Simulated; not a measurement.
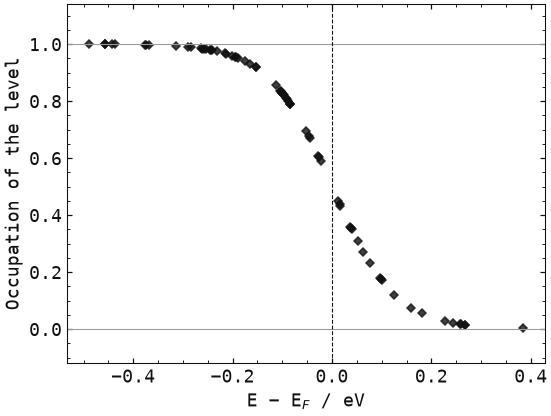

Occupations of the one-electron levels of the k mesh against their energy, from a run on DyCu₅, space group F-43m (No. 216), 6 atoms in the cell, with the program.

Question: Name the smearing function and its width.

Answer: Fermi-Dirac smearing with a width of 0.063 eV. The occupations stay between 0 and 1 and have long exponential tails; the slope at the Fermi level is 1/(4 × width).

Run time: the run behind this needed 2.3 min (wall time) on one thread of Intel Xeon Platinum 8259CL (Skylake/Cascade Lake). Shared host; development build.
